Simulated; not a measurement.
Single-point calculation of Be5Ni4

Be5Ni4 (slab, 9 atoms in the cell), computed with DFT, PBE, plane waves, PAW, Ueff = 6 eV on Ni d, no spin polarisation.

The structure derives from a Materials Project entry.

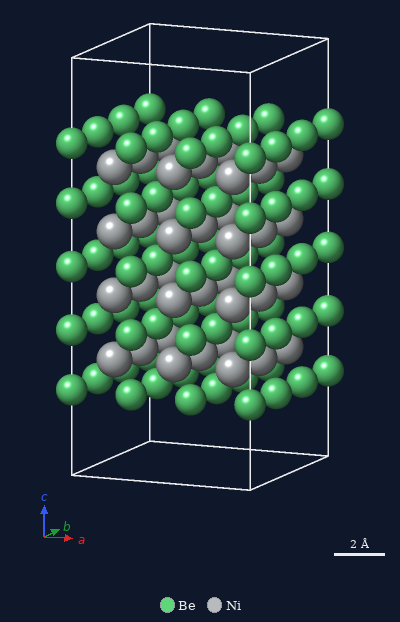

The input geometry (spheres-only view of the 3 × 3 repeat of the cell, with the vacuum cut short, seen slightly off an axis).

## Input
```yaml
crystal:
  lattice:
    - [2.6111138013, 0.0, 0.0]
    - [0.0, 2.6111138013, 0.0]
    - [0.0, 0.0, 25.4444552053]
  atoms:
    - { symbol: Be, position: [0.0, 0.0, 0.3013542205] }
    - { symbol: Ni, position: [0.5, 0.5, 0.3452375122] }
    - { symbol: Be, position: [0.0, 0.0, 0.3978068896] }
    - { symbol: Ni, position: [0.5, 0.5, 0.4486724522] }
    - { symbol: Be, position: [0.0, 0.0, 0.5000000018] }
    - { symbol: Ni, position: [0.5, 0.5, 0.5513275522] }
    - { symbol: Be, position: [0.0, 0.0, 0.6021931208] }
    - { symbol: Ni, position: [0.5, 0.5, 0.6547624807] }
    - { symbol: Be, position: [0.0, 0.0, 0.69864577] }
basis:
  ecutwfc: 420
kpoints:
  mp_grid: { grid: [13, 13, 1] }
hamiltonian:
  xc: pbe
  hubbard: { sites: [{ species: Ni, l: d, u_eff: 6.0 }], double_counting: amf }
scf:
  occupations: { method: gaussian, width: 0.1 }
  mixing: { algorithm: anderson, beta: 0.5, ndim: 16 }
output:
  forces: true
  eigenvalues: true
efield:
  axis: 3
  dipole_correction: true
  ramp_width: 0.04
```

Launched with:
```bash
dft run input.yaml --threads 1 --pin off --max-ram 3072MiB --backend cpu --events-out ev --progress --plain --runs-dir out
```

## The program's output
```
Be: projections on atomic orbitals take those of the free atom [He] 2s2, of charge +0.00 (hamiltonian.pseudopotentials.projection_atoms); the dataset's partial waves leave at most 1.1e-9 of an orbital's norm unspanned inside its sphere
Ni: projections on atomic orbitals take those of the free atom [Ne] 3s2 3p6 3d8 4s2, of charge +0.00 (hamiltonian.pseudopotentials.projection_atoms); the dataset's partial waves leave at most 1.6e-6 of an orbital's norm unspanned inside its sphere
Engine: dft, aarch64-unknown-linux-gnu
Pseudopotentials: kind: paw
Pseudopotential: Be, paw, valence charge 2, recommended cutoff 420 eV (normal), Be.paw
Pseudopotential: Ni, paw, valence charge 18, recommended cutoff 420 eV (normal), Ni.paw
Functional definition: PBE
  parameter kappa = 0.804
  parameter beta = 0.06672455060314922
  exchange = pbe_x(kappa = kappa, mu = beta*pi^2/3)
  correlation = pbe_c(beta = beta)
Crystal: 9 atoms, lattice volume = 173.478 Å³
Basis set: ecut = 420 eV, 3401 PW (Γ), exchange–correlation on 36×36×360 points (8 copies of the dense FFT grid, shifted against one another)
Bands: 50, of which v1, the nominal top of the filled ones, is band 41 counted from 1 (40 counted from 0)
Symmetry: 8 space group operations
k-points: 28 of 169
Non-local potential: Be, projectors of the file, l = 0: 2, l = 1: 2, l = 2: 1
Non-local potential: Ni, projectors of the file, l = 0: 3, l = 1: 2, l = 2: 3, l = 3: 1
PAW form: soft (Blöchl's): semilocal exchange-correlation on the pseudo side does not see the compensation charge
PAW one-centre angular grid: Be, 110 points (default); XC on 64 Gauss nodes
PAW one-centre angular grid: Ni, 590 points (default); XC on 64 Gauss nodes
Initial density: superposition of atomic densities (neutral atoms: chi_scale 0, normalization atom)
Initial wavefunctions: pseudopotential atomic-orbital guess
Functional: x = pbe(κ = 0.804, μ = 0.2195149727645171), c = pbe(β = 0.06672455060314922)
SCF iter   1: F=—  HF=-23827.635437 eV  |F-HF|=—  |Δ(HF+E_count)|=         —  Δρ=4.32e-2  dr2=2.15e1  ethr=3.10e-3  p=-0.000 e·Å  D=-2.53e-11 V/Å  ΔV_dip=0.00 eV  dr2_dipole=8.12e-8  V_vac-E_F(+/−)=9.46/9.46 eV  ⟨swp⟩=16.0  Hψ=9637  notcnv=0  defer=23
efield: sawtooth ramp at fractional position 0.9800 (placed from the atoms, in the widest stretch of the axis that holds none; the zero of the levels goes with the place), width 0.0400; the density the first Hamiltonian is built on has a dipole p = -0.000 e·Å; the dipole correction subtracts the counter field D = -2.53e-11 V/Å, which shifts the + side's vacuum level by +0.00 eV against the − side's; the planar-averaged density in the ramp window peaks in size at 8.7e-6 e/Å³
preconditioner: auto → LDOS  [metal: Δε(μ)=0.049 eV  Ē_g=7.296 eV  σ=0.100 eV  W_gap=0.27  n_scr=22 (ndim 16)  ℏωp=19.9 eV  f_vac=0.479  D(μ)=3.37/eV (n_scr^D=14)  β=0.5 kept]
SCF iter   2: F=—  HF=-23826.223077 eV  |F-HF|=—  |Δ(HF+E_count)|=    1.41e0  Δρ=5.24e-2  dr2=5.80e0  ethr=3.10e-3  p=0.000 e·Å  D=1.27e-5 V/Å  ΔV_dip=-0.00 eV  dr2_dipole=4.40e-7  V_vac-E_F(+/−)=5.90/5.90 eV  ⟨swp⟩=3.5  Hψ=2514  notcnv=0  defer=87  κ⁻¹=1.0e0(r=1)
SCF iter   3: F=—  HF=-23825.802089 eV  |F-HF|=—  |Δ(HF+E_count)|=   4.21e-1  Δρ=5.95e-2  dr2=8.35e0  ethr=3.10e-3  p=0.000 e·Å  D=1.33e-5 V/Å  ΔV_dip=-0.00 eV  dr2_dipole=2.16e-7  V_vac-E_F(+/−)=5.17/5.17 eV  ⟨swp⟩=3.6  Hψ=2795  notcnv=0  defer=86  κ⁻¹=5.2e-1(r=2)
SCF iter   4: F=—  HF=-23825.217988 eV  |F-HF|=—  |Δ(HF+E_count)|=   5.84e-1  Δρ=3.85e-2  dr2=3.90e0  ethr=3.10e-3  p=0.000 e·Å  D=1.32e-5 V/Å  ΔV_dip=-0.00 eV  dr2_dipole=8.15e-7  V_vac-E_F(+/−)=2.30/2.30 eV  ⟨swp⟩=4.1  Hψ=2435  notcnv=0  defer=81  κ⁻¹=1.5e-2(r=3)
SCF iter   5: F=—  HF=-23825.115529 eV  |F-HF|=—  |Δ(HF+E_count)|=   1.02e-1  Δρ=1.76e-2  dr2=9.06e-1  ethr=3.10e-3  p=0.000 e·Å  D=1.97e-5 V/Å  ΔV_dip=-0.00 eV  dr2_dipole=6.05e-7  V_vac-E_F(+/−)=2.40/2.40 eV  ⟨swp⟩=2.1  Hψ=1510  notcnv=0  defer=81  κ⁻¹=7.8e-4(r=4)
SCF iter   6: F=—  HF=-23825.093150 eV  |F-HF|=—  |Δ(HF+E_count)|=   2.24e-2  Δρ=4.85e-3  dr2=7.17e-2  ethr=1.11e-3  p=0.000 e·Å  D=2.34e-5 V/Å  ΔV_dip=-0.00 eV  dr2_dipole=2.84e-6  V_vac-E_F(+/−)=3.03/3.03 eV  ⟨swp⟩=3.0  Hψ=1846  notcnv=0  defer=74  κ⁻¹=1.2e-4(r=5)
SCF iter   7: F=—  HF=-23825.088230 eV  |F-HF|=—  |Δ(HF+E_count)|=   4.92e-3  Δρ=4.99e-3  dr2=3.32e-2  ethr=8.74e-5  p=0.000 e·Å  D=2.77e-5 V/Å  ΔV_dip=-0.00 eV  dr2_dipole=2.02e-4  V_vac-E_F(+/−)=2.96/2.96 eV  ⟨swp⟩=2.1  Hψ=2197  notcnv=0  defer=74  κ⁻¹=3.1e-5(r=6)
SCF iter   8: F=—  HF=-23825.088961 eV  |F-HF|=—  |Δ(HF+E_count)|=   7.31e-4  Δρ=2.72e-3  dr2=1.60e-2  ethr=4.04e-5  p=0.000 e·Å  D=2.34e-5 V/Å  ΔV_dip=-0.00 eV  dr2_dipole=1.16e-3  V_vac-E_F(+/−)=3.00/3.00 eV  ⟨swp⟩=1.5  Hψ=1376  notcnv=0  defer=76  κ⁻¹=2.6e-5(r=7)
SCF iter   9: F=—  HF=-23825.089205 eV  |F-HF|=—  |Δ(HF+E_count)|=   2.44e-4  Δρ=1.75e-3  dr2=8.04e-3  ethr=1.95e-5  p=0.000 e·Å  D=1.01e-5 V/Å  ΔV_dip=-0.00 eV  dr2_dipole=9.45e-5  V_vac-E_F(+/−)=3.04/3.04 eV  ⟨swp⟩=1.1  Hψ=1326  notcnv=0  defer=76  κ⁻¹=8.7e-6(r=8)
SCF iter  10: F=—  HF=-23825.089229 eV  |F-HF|=—  |Δ(HF+E_count)|=   2.37e-5  Δρ=1.10e-3  dr2=2.30e-3  ethr=9.80e-6  p=-0.000 e·Å  D=-8.66e-6 V/Å  ΔV_dip=0.00 eV  dr2_dipole=3.46e-4  V_vac-E_F(+/−)=3.22/3.21 eV  ⟨swp⟩=2.5  Hψ=1978  notcnv=0  defer=76  κ⁻¹=8.3e-7(r=9)
SCF iter  11: F=—  HF=-23825.089289 eV  |F-HF|=—  |Δ(HF+E_count)|=   5.99e-5  Δρ=6.50e-4  dr2=8.96e-4  ethr=2.80e-6  p=-0.000 e·Å  D=-9.38e-6 V/Å  ΔV_dip=0.00 eV  dr2_dipole=4.99e-6  V_vac-E_F(+/−)=3.24/3.24 eV  ⟨swp⟩=1.4  Hψ=1395  notcnv=0  defer=76  κ⁻¹=5.8e-7(r=10)
SCF iter  12: F=—  HF=-23825.089267 eV  |F-HF|=—  |Δ(HF+E_count)|=   2.18e-5  Δρ=3.77e-4  dr2=6.16e-4  ethr=1.09e-6  p=-0.000 e·Å  D=-1.02e-5 V/Å  ΔV_dip=0.00 eV  dr2_dipole=8.58e-5  V_vac-E_F(+/−)=3.26/3.26 eV  ⟨swp⟩=1.4  Hψ=1414  notcnv=0  defer=76  κ⁻¹=1.2e-7(r=11)
SCF iter  13: F=—  HF=-23825.089311 eV  |F-HF|=—  |Δ(HF+E_count)|=   4.40e-5  Δρ=8.15e-4  dr2=2.77e-3  ethr=7.51e-7  p=-0.000 e·Å  D=-1.70e-5 V/Å  ΔV_dip=0.00 eV  dr2_dipole=1.02e-3  V_vac-E_F(+/−)=3.31/3.31 eV  ⟨swp⟩=2.2  Hψ=1952  notcnv=0  defer=76  κ⁻¹=5.0e-8(r=12)
SCF iter  14: F=—  HF=-23825.089269 eV  |F-HF|=—  |Δ(HF+E_count)|=   4.23e-5  Δρ=2.47e-4  dr2=8.41e-5  ethr=7.51e-7  p=-0.000 e·Å  D=-8.76e-6 V/Å  ΔV_dip=0.00 eV  dr2_dipole=1.99e-5  V_vac-E_F(+/−)=3.34/3.34 eV  ⟨swp⟩=1.8  Hψ=1575  notcnv=0  defer=78  κ⁻¹=4.7e-8(r=13)
SCF iter  15: F=—  HF=-23825.089260 eV  |F-HF|=—  |Δ(HF+E_count)|=   9.40e-6  Δρ=2.45e-4  dr2=1.14e-4  ethr=1.03e-7  p=-0.000 e·Å  D=-8.72e-6 V/Å  ΔV_dip=0.00 eV  dr2_dipole=1.80e-5  V_vac-E_F(+/−)=3.34/3.34 eV  ⟨swp⟩=2.1  Hψ=1953  notcnv=0  defer=78  κ⁻¹=1.8e-8(r=14)
SCF iter  16: F=—  HF=-23825.089277 eV  |F-HF|=—  |Δ(HF+E_count)|=   1.74e-5  Δρ=2.11e-4  dr2=9.61e-5  ethr=1.03e-7  p=-0.000 e·Å  D=-3.34e-6 V/Å  ΔV_dip=0.00 eV  dr2_dipole=4.96e-6  V_vac-E_F(+/−)=3.34/3.34 eV  ⟨swp⟩=2.0  Hψ=1809  notcnv=0  defer=78  κ⁻¹=1.1e-9(r=15)
SCF iter  17: F=—  HF=-23825.089279 eV  |F-HF|=—  |Δ(HF+E_count)|=   1.96e-6  Δρ=9.77e-5  dr2=1.48e-5  ethr=1.03e-7  p=-0.000 e·Å  D=-8.44e-7 V/Å  ΔV_dip=0.00 eV  dr2_dipole=6.07e-7  V_vac-E_F(+/−)=3.33/3.33 eV  ⟨swp⟩=1.0  Hψ=1332  notcnv=0  defer=78  κ⁻¹=2.3e-9(r=15)
SCF iter  18: F=—  HF=-23825.089280 eV  |F-HF|=—  |Δ(HF+E_count)|=   1.10e-6  Δρ=5.95e-5  dr2=6.95e-6  ethr=1.81e-8  p=-0.000 e·Å  D=-9.79e-7 V/Å  ΔV_dip=0.00 eV  dr2_dipole=3.29e-7  V_vac-E_F(+/−)=3.33/3.33 eV  ⟨swp⟩=2.0  Hψ=1719  notcnv=0  defer=78  κ⁻¹=1.4e-9(r=15)
SCF iter  19: F=—  HF=-23825.089280 eV  |F-HF|=—  |Δ(HF+E_count)|=   3.17e-7  Δρ=2.32e-5  dr2=1.40e-6  ethr=8.47e-9  p=-0.000 e·Å  D=-6.98e-7 V/Å  ΔV_dip=0.00 eV  dr2_dipole=3.27e-7  V_vac-E_F(+/−)=3.34/3.34 eV  ⟨swp⟩=1.5  Hψ=1383  notcnv=0  defer=78  κ⁻¹=4.6e-10(r=15)
SCF iter  20: F=—  HF=-23825.089281 eV  |F-HF|=—  |Δ(HF+E_count)|=   2.52e-7  Δρ=1.18e-5  dr2=2.87e-7  ethr=1.71e-9  p=-0.000 e·Å  D=-3.89e-7 V/Å  ΔV_dip=0.00 eV  dr2_dipole=8.94e-9  V_vac-E_F(+/−)=3.34/3.34 eV  ⟨swp⟩=1.9  Hψ=1605  notcnv=0  defer=78  κ⁻¹=1.3e-9(r=15)
SCF iter  21: F=—  HF=-23825.089281 eV  |F-HF|=—  |Δ(HF+E_count)|=   1.44e-7  Δρ=9.99e-6  dr2=2.22e-7  ethr=3.50e-10  p=-0.000 e·Å  D=-5.23e-8 V/Å  ΔV_dip=0.00 eV  dr2_dipole=1.63e-8  V_vac-E_F(+/−)=3.34/3.34 eV  ⟨swp⟩=1.8  Hψ=1575  notcnv=0  defer=78  κ⁻¹=3.0e-9(r=15)
SCF iter  22: F=-23825.089281 eV  HF=-23825.089281 eV  |F-HF|=1.07e-9  |Δ(HF+E_count)|=   4.24e-8  Δρ=2.04e-6  dr2=5.32e-9  ethr=1.22e-10  p=-0.000 e·Å  D=-2.85e-8 V/Å  ΔV_dip=0.00 eV  dr2_dipole=5.55e-10  V_vac-E_F(+/−)=3.34/3.34 eV  ⟨swp⟩=17.7  Hψ=8104  notcnv=0
SCF 1 converged in 22 iterations: F = -23825.089281 eV  dr2 = 5.32e-9
  greatest PAW one-centre occupation: 1.000 electrons in one spin orbital (limit 2), on the Ni atom at site 5 (counted from 0), in its partial waves of l = 1
```

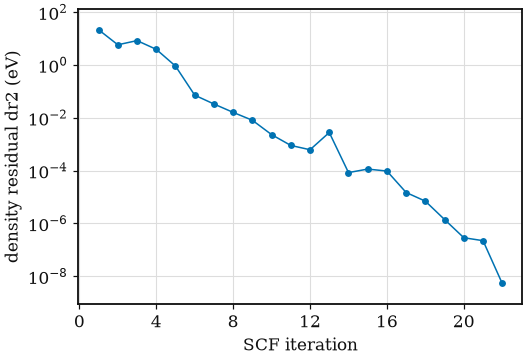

Convergence of the self-consistent field: density residual dr2 against the SCF iteration. The residual comes down, with one marked jump up, by a factor of about 4, at step 13.

```
SCF converged after 22 iterations
Stability not checked: this state was not tested for a lower state beside it, because the mixer in use, unlike msr1, does not test its closes by its own steps (another_mixer; see scf.mixing.algorithm and scf.lower_state_search)
Free energy (F): -23825.089281 eV
Harris-Foulkes:  -23825.089281 eV  (|F-HF|=1.07e-9)
Internal energy: -23825.053986 eV  (E = F + TS)
E sigma→0 (E₀):  -23825.071633 eV
Entropy (-TS):   -0.035295 eV (-3.922 meV/atom)
Fermi energy:    4.756402 eV
Dipole field:    D = 0.000034 V/Å  (p = 0.000033 e·Å, saw-weighted, corrected)
Work function:   Φ+ = 3.3368 eV   Φ− = 3.3377 eV
Levels:          The Fermi level and band energies are counted from a zero that moves with the ramp; work functions are not
--- Per-component energies (eV) ---
  E_band       = -2151.652133
  E_kinetic    = 1236.108120
  E_local      = -146493.306457  (includes V_loc(G=0)·N_el)
  E_nonlocal   = 2554.282362
  E_hartree    = 71597.693299
  E_xc         = -440.566639
  E_vxc        = -544.838290  (∫ρ·V_xc dr)
  E_hubbard    = -0.262939  (on-site DFT+U / exact-exchange correction)
  E_vhub       = -0.525879  (the Hubbard potential's part of the band-sum identity)
  E_paw        = -6811.169292  (= ΣΔE_a)
  E_vpaw       = -2098.743498  (= ΣTr[D̂ρ^β])
  E_aug_tail   = 0.002114  (compensation charges beyond the density's cutoff)
  E_efield     = 0.000000  (sawtooth field / dipole correction)
  E_vefield    = 0.000000  (∫n·V_field dr)
  E_ewald      = 54532.165446
  E_smearing   = -0.035295  (= −TS)
  E_closure    = 0.000000  (closes the sum)
  Σ components = -23825.089281   (vs F -23825.089281, Δ=0.00e0)
DFT+U double counting: amf (around mean field; hamiltonian.hubbard.double_counting)
--- Forces (eV/Å), atoms counted from 1 ---
  atom   1  Be     0.00000000     0.00000000    -0.02277058
  atom   2  Ni    -0.00000000     0.00000000     0.01645715
  atom   3  Be     0.00000000     0.00000000    -0.03883875
  atom   4  Ni    -0.00000000     0.00000000     0.01149735
  atom   5  Be    -0.00000000     0.00000000     0.00000449
  atom   6  Ni     0.00000000     0.00000000    -0.01149761
  atom   7  Be     0.00000000     0.00000000     0.03882383
  atom   8  Ni     0.00000000     0.00000000    -0.01645931
  atom   9  Be    -0.00000000     0.00000000     0.02278303
  max |Σ_I F_I| component: 4.04e-7 eV/Å
--- Band table (eV; the first three rows and the last of 28) ---
  k-point 0: bands = ["-99.1513", "-99.1512", "-99.0458", "-99.0426", "-59.5394", "-59.5394", "-59.5394", "-59.5394", "-59.4926", "-59.4858", "-59.4590", "-59.4307", "-59.3969", "-59.3969", "-59.3939", "-59.3939", "-5.5731", "-5.0331", "-4.0935", "-2.8697", "-0.2738", "0.3121", "0.8392", "1.1515", "1.3464", "1.3551", "1.3954", "1.5579", "1.7257", "2.0673", "2.0673", "2.2845", "2.2845", "2.5665", "2.5665", "2.8446", "2.8446", "2.8563", "2.8569", "3.0020", "3.0424", "4.7053", "5.0991", "6.2925", "7.4823", "8.3091", "8.3527", "9.8398", "9.9957", "11.4707"]
  k-point 1: bands = ["-99.1509", "-99.1509", "-99.0454", "-99.0423", "-59.5435", "-59.5434", "-59.5391", "-59.5391", "-59.4923", "-59.4854", "-59.4586", "-59.4303", "-59.4009", "-59.3980", "-59.3966", "-59.3936", "-5.4541", "-4.9140", "-3.9742", "-2.7467", "-0.2574", "0.3685", "0.8881", "1.1831", "1.3659", "1.3733", "1.4132", "1.5769", "1.7548", "2.0791", "2.0867", "2.2617", "2.3001", "2.5102", "2.5741", "2.7769", "2.7820", "2.7954", "2.8652", "2.9463", "2.9959", "4.7223", "5.1621", "6.3884", "7.5944", "8.4211", "8.4709", "9.9437", "10.0729", "10.8612"]
  k-point 2: bands = ["-99.1500", "-99.1500", "-99.0445", "-99.0414", "-59.5547", "-59.5547", "-59.5381", "-59.5381", "-59.4912", "-59.4844", "-59.4576", "-59.4293", "-59.4121", "-59.4090", "-59.3956", "-59.3927", "-5.1021", "-4.5620", "-3.6224", "-2.3864", "-0.2213", "0.5112", "1.0311", "1.2803", "1.3928", "1.4344", "1.4487", "1.6196", "1.8273", "2.1160", "2.1409", "2.2303", "2.3429", "2.3826", "2.5804", "2.6034", "2.6196", "2.6370", "2.8091", "2.8652", "2.8888", "4.7683", "5.3336", "6.6336", "7.8766", "8.6901", "8.7683", "9.2779", "9.6524", "10.2516"]
  k-point 27: bands = ["-99.1396", "-99.1396", "-99.0340", "-99.0312", "-59.6021", "-59.6020", "-59.6020", "-59.6020", "-59.4790", "-59.4726", "-59.4594", "-59.4593", "-59.4558", "-59.4557", "-59.4464", "-59.4189", "-0.6619", "-0.6550", "-0.4175", "-0.2717", "-0.0851", "-0.0542", "0.2881", "0.3209", "0.8247", "0.8848", "1.5761", "1.6481", "1.6975", "2.3626", "2.7182", "2.7332", "3.1227", "3.7135", "3.8523", "3.9051", "4.0076", "4.1175", "4.2558", "4.4995", "5.3505", "5.8388", "7.1082", "7.7395", "8.9845", "9.6656", "9.7923", "10.0300", "10.0873", "10.0904"]
Occupation matrices written to [file]
```

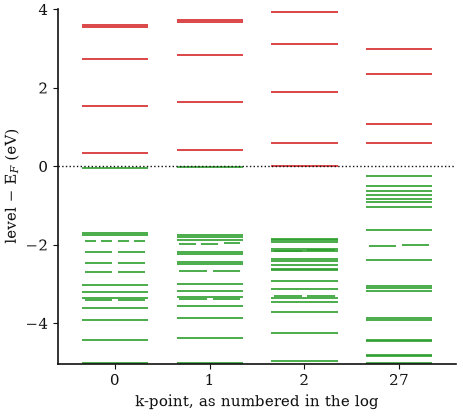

Kohn–Sham levels near the Fermi level (dotted) at the few k-points that the log prints; levels within 0.02 eV of each other stand side by side. The system is metallic on the full mesh.

## Results in brief

```tsv
quantity	value
outcome	converged
electrons treated	82
free energy	−23825.0893 eV
Fermi energy	4.756 eV
gap on the k-point mesh	none (metallic)
largest force (length of the vector)	0.039 eV/Å
hardware	1 thread of an Arm (aarch64) CPU, shared host
wall time	68 s
peak memory	0.53 GiB
```

## Notes

Settings chosen away from the usual ones: hamiltonian.hubbard set to {"sites": [{"species": "Ni", "l": "d", "u_eff": 6.0}], "double_counting": "amf"}; scf.mixing.algorithm set to anderson; scf.mixing.beta set to 0.5; scf.mixing.ndim set to 16. The run has no spin polarisation, so a magnetic state may lie lower.
